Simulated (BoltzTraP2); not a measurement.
# BaO₂: Seebeck coefficient across the gap

BaO₂, tetragonal, space group I4/mmm (No. 139), a = 3.734 Å and c = 6.640 Å. Bands from the unnamed code with LDA, interpolated and summed by BoltzTraP2 with a constant relaxation time.

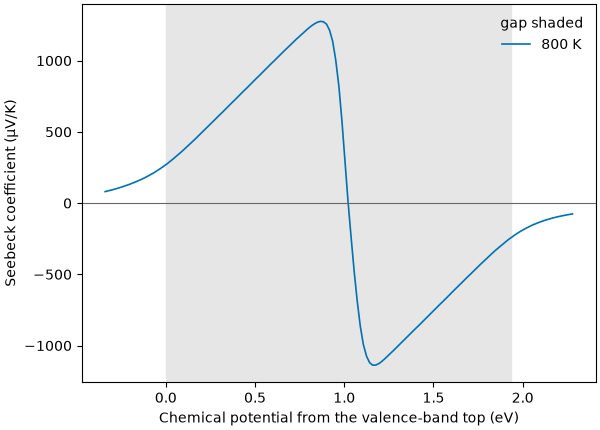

At 800 K S reaches 1276 µV/K on the hole side of the gap and −1137 µV/K on the electron side. It passes through zero at 1.02 eV, where the parts of holes and electrons cancel, close to the middle of the gap. The rule of Goldsmid and Sharp, E_g ≈ 2e|S|T at the largest |S|, gives 2.04 eV; the gap of these bands is 1.93 eV. LDA tends to make gaps too small, and the peaks with them.

Values given without a source come from calculations.

Wall times in the study that this comes from, which may hold more runs than are used here (LDA, BaO2, 3 atoms), all on 2 threads of Arm Neoverse V2, shared host:

| program | run | k-mesh | cutoff | dense mesh | wall time |
| --- | --- | --- | --- | --- | --- |
| unnamed code | cell relaxation | 10×10×10 | 420 eV | – | 19 s |
| unnamed code | SCF, dense-mesh levels and bands, from a saved state | 10×10×10 | 420 eV | 16×16×16 | 6.9 s |
| BoltzTraP2 | BoltzTraP2 interpolation and integration | – | – | 16×16×16 | 5.8 s |
